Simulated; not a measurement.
Run report: Cd2Hg, single-point calculation

System: Cd2Hg (I4/mmm, 3 atoms in the cell).
Method: DFT PBE, scalar-relativistic, plane waves, PAW, no spin polarisation.

The structure derives from a Materials Project entry. It belongs to a series of runs on one base structure; here: input drawn at random.

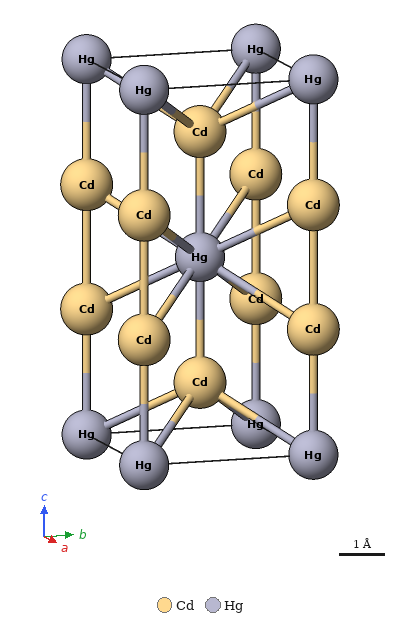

The input geometry (ball-and-stick view of the cell 2 times as large as that of the calculation, set on its symmetry axes, seen slightly off an axis).

### Input file
```yaml
crystal:
  lattice:
    - [-2.0090242229, 2.0090242229, 4.2908676825]
    - [2.0090242229, -2.0090242229, 4.2908676825]
    - [2.0090242229, 2.0090242229, -4.2908676825]
  atoms:
    - { symbol: Cd, position: [0.334210115, 0.334210115, 0.0] }
    - { symbol: Cd, position: [0.665789885, 0.665789885, 0.0] }
    - { symbol: Hg, position: [0.0, 0.0, 0.0] }
basis:
  ecutwfc: "19 Ha"
kpoints:
  mp_grid: { grid: [6, 6, 6] }
hamiltonian:
  xc: pbe
scf:
  occupations: { method: gaussian, width: 0.1 }
  lower_state_search: "off"
output:
  forces: true
  stress: true
  eigenvalues: true
```

Hardware: 1 thread of an x86-64 CPU, shared host.

Launched with:
```bash
dft run input.yaml --threads 1 --pin off --max-ram 1331MiB --backend cpu --events-out ev --progress --plain --runs-dir out
```

### What the program printed
```
Engine: dft, x86_64-unknown-linux-gnu
Pseudopotentials: kind: paw
Pseudopotential: Cd, paw, valence charge 20, recommended cutoff 420 eV (normal), Cd.paw
Pseudopotential: Hg, paw, valence charge 20, recommended cutoff 420 eV (normal), Hg.paw
Functional definition: PBE
  parameter kappa = 0.804
  parameter beta = 0.06672455060314922
  exchange = pbe_x(kappa = kappa, mu = beta*pi^2/3)
  correlation = pbe_c(beta = beta)
Crystal: 3 atoms, lattice volume = 69.275 Å³
Basis set: ecut = 517.016338673772 eV, 1863 PW (Γ), exchange–correlation on 80×80×80 points (8 copies of the dense FFT grid, shifted against one another)
Bands: 36, of which v1, the nominal top of the filled ones, is band 30 counted from 1 (29 counted from 0)
Symmetry: 16 space group operations
Space group: I4/mmm (ITA 139), of the structure as read, at distance tolerance 4.1e-5 Å
k-points: 30 of 216
Non-local potential: Cd, projectors of the file, l = 0: 3, l = 1: 2, l = 2: 2, l = 3: 1
Non-local potential: Hg, projectors of the file, l = 0: 3, l = 1: 2, l = 2: 2, l = 3: 1
PAW form: soft (Blöchl's): semilocal exchange-correlation on the pseudo side does not see the compensation charge
PAW one-centre angular grid: Cd, 590 points (default); XC on 64 Gauss nodes
PAW one-centre angular grid: Hg, 590 points (default); XC on 64 Gauss nodes
Initial density: superposition of atomic densities (neutral atoms: chi_scale 0, normalization atom), corrected by the library's trained network
Initial wavefunctions: pseudopotential atomic-orbital guess
Functional: x = pbe(κ = 0.804, μ = 0.2195149727645171), c = pbe(β = 0.06672455060314922)
SCF iter   1: F=—  HF=-30322.349087 eV  |F-HF|=—  |Δ(HF+E_count)|=         —  Δρ=1.37e-3  dr2=1.08e-3  ethr=1.77e-3  ⟨swp⟩=5.9  Hψ=3908  notcnv=0  defer=3
preconditioner: auto → Kerker (q_TF=auto, 2.664 Å⁻¹)  [metal: Δε(μ)=0.088 eV  Ē_g=12.324 eV  σ=0.100 eV  W_gap=0.46  n_scr=22 (ndim 8)  ℏωp=26.8 eV  f_vac=0.000  D(μ)=1.08/eV (n_scr^D=2)]
SCF iter   2: F=—  HF=-30322.350117 eV  |F-HF|=—  |Δ(HF+E_count)|=   1.03e-3  Δρ=8.19e-4  dr2=4.77e-4  ethr=1.80e-6  ⟨swp⟩=2.0  Hψ=1821  notcnv=0  defer=5
SCF iter   3: F=—  HF=-30322.350019 eV  |F-HF|=—  |Δ(HF+E_count)|=   9.77e-5  Δρ=1.76e-4  dr2=2.89e-5  ethr=7.95e-7  ⟨swp⟩=2.0  Hψ=1553  notcnv=0  defer=5
SCF iter   4: F=—  HF=-30322.350028 eV  |F-HF|=—  |Δ(HF+E_count)|=   8.50e-6  Δρ=7.27e-5  dr2=4.14e-6  ethr=4.82e-8  ⟨swp⟩=2.6  Hψ=1687  notcnv=0  defer=5
SCF iter   5: F=—  HF=-30322.350027 eV  |F-HF|=—  |Δ(HF+E_count)|=   7.45e-7  Δρ=1.88e-5  dr2=3.35e-7  ethr=6.89e-9  ⟨swp⟩=2.1  Hψ=1595  notcnv=0  defer=5
SCF iter   6: F=-30322.350027 eV  HF=-30322.350027 eV  |F-HF|=1.58e-8  |Δ(HF+E_count)|=   4.54e-8  Δρ=7.15e-6  dr2=6.61e-8  ethr=1.67e-10  ⟨swp⟩=7.7  Hψ=4383  notcnv=0
SCF 1 converged in 6 iterations: F = -30322.350027 eV  dr2 = 6.61e-8
  greatest PAW one-centre occupation: 1.000 electrons in one spin orbital (limit 2), on the Hg atom at site 2 (counted from 0), in its partial waves of l = 0
SCF converged after 6 iterations
Free energy (F): -30322.350027 eV
Harris-Foulkes:  -30322.350027 eV  (|F-HF|=1.58e-8)
Internal energy: -30322.344619 eV  (E = F + TS)
E sigma→0 (E₀):  -30322.347323 eV
Entropy (-TS):   -0.005408 eV (-1.803 meV/atom)
Fermi energy:    13.992352 eV
--- Per-component energies (eV) ---
  E_band       = -1215.376681
  E_kinetic    = 1614.403221
  E_local      = -8635.300697  (includes V_loc(G=0)·N_el)
  E_nonlocal   = 135.168672
  E_hartree    = 3948.091265
  E_xc         = -575.331879
  E_vxc        = -707.515308  (∫ρ·V_xc dr)
  E_paw        = -18108.388398  (= ΣΔE_a)
  E_vpaw       = -1518.320845  (= ΣTr[D̂ρ^β])
  E_aug_tail   = 0.000360  (compensation charges beyond the density's cutoff)
  E_ewald      = -8700.987162
  E_smearing   = -0.005408  (= −TS)
  E_closure    = 0.000000  (closes the sum)
  Σ components = -30322.350027   (vs F -30322.350027, Δ=0.00e0)
--- Forces (eV/Å), atoms counted from 1 ---
  atom   1  Cd    -0.00000000    -0.00000000    -0.04561428
  atom   2  Cd     0.00000000    -0.00000000     0.04561428
  atom   3  Hg    -0.00000000     0.00000000     0.00000000
  max |Σ_I F_I| component: 1.73e-17 eV/Å
--- Stress (GPa, compression-positive) ---
        1.635252       0.000000       0.000000
        0.000000       1.635252      -0.000000
        0.000000      -0.000000       2.576595
  P = ⅓ Tr σ = 1.9490 GPa (19.490 kbar)
--- Band table (eV; the first three rows and the last of 30) ---
  k-point 0: bands = ["-101.1959", "-88.7947", "-88.7913", "-49.8629", "-49.8473", "-49.8473", "-49.8399", "-49.8399", "-49.8316", "-49.6542", "-49.6069", "-49.6069", "4.7682", "4.8977", "5.0253", "5.2149", "5.2149", "5.3195", "5.3618", "5.3853", "5.3853", "5.4203", "5.7097", "6.6402", "6.9185", "6.9185", "6.9672", "7.2546", "15.2870", "15.5635", "17.4608", "17.9942", "18.3264", "18.3264", "18.6471", "18.6471"]
  k-point 1: bands = ["-101.1959", "-88.7946", "-88.7915", "-49.8628", "-49.8476", "-49.8455", "-49.8422", "-49.8398", "-49.8310", "-49.6543", "-49.6072", "-49.6070", "4.7016", "4.9386", "5.0860", "5.1123", "5.1341", "5.1492", "5.4027", "5.4306", "5.4607", "5.7476", "5.9948", "6.7821", "6.8892", "7.0091", "7.0529", "7.2259", "14.5654", "15.2000", "16.0922", "16.3303", "16.9192", "17.0673", "20.7359", "22.0302"]
  k-point 2: bands = ["-101.1959", "-88.7942", "-88.7918", "-49.8619", "-49.8483", "-49.8481", "-49.8406", "-49.8395", "-49.8309", "-49.6549", "-49.6072", "-49.6072", "4.5746", "4.8899", "5.0524", "5.1038", "5.1133", "5.2243", "5.4509", "5.4525", "5.4900", "5.7697", "6.7662", "6.7947", "6.9257", "7.1320", "7.1609", "8.1179", "12.9308", "13.5363", "15.2204", "15.5185", "15.7395", "17.7676", "18.0201", "23.8879"]
  k-point 29: bands = ["-101.1959", "-88.7934", "-88.7926", "-49.8587", "-49.8503", "-49.8503", "-49.8371", "-49.8371", "-49.8337", "-49.6563", "-49.6066", "-49.6066", "4.3850", "4.8198", "5.0608", "5.0608", "5.0923", "5.4834", "5.4834", "5.4902", "5.5525", "5.6104", "6.5758", "6.9925", "7.1700", "7.1700", "7.2653", "7.8833", "8.1871", "15.2621", "15.2621", "16.1311", "20.5902", "24.3641", "24.4295", "24.7700"]
```

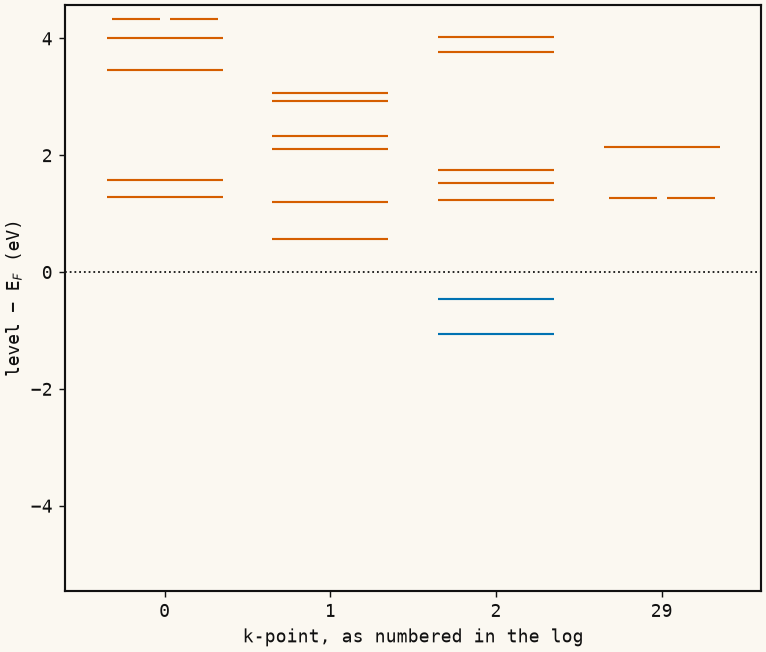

Kohn–Sham levels near the Fermi level (dotted) at the few k-points that the log prints; levels within 0.02 eV of each other stand side by side. The system is metallic on the full mesh.

### Results in brief

```json
{"quantity": "outcome", "value": "converged"}
{"quantity": "space group (tolerance 0.01 Å)", "value": "I4/mmm (139)"}
{"quantity": "electrons treated", "value": "60"}
{"quantity": "free energy", "value": "−30322.3500 eV"}
{"quantity": "Fermi energy", "value": "13.992 eV"}
{"quantity": "gap on the k-point mesh", "value": "none (metallic)"}
{"quantity": "pressure", "value": "1.95 GPa"}
{"quantity": "largest force (length of the vector)", "value": "0.046 eV/Å"}
{"quantity": "wall time", "value": "8.8 s"}
{"quantity": "peak memory", "value": "0.42 GiB"}
```

Spin–orbit coupling is left out, which matters for Hg.
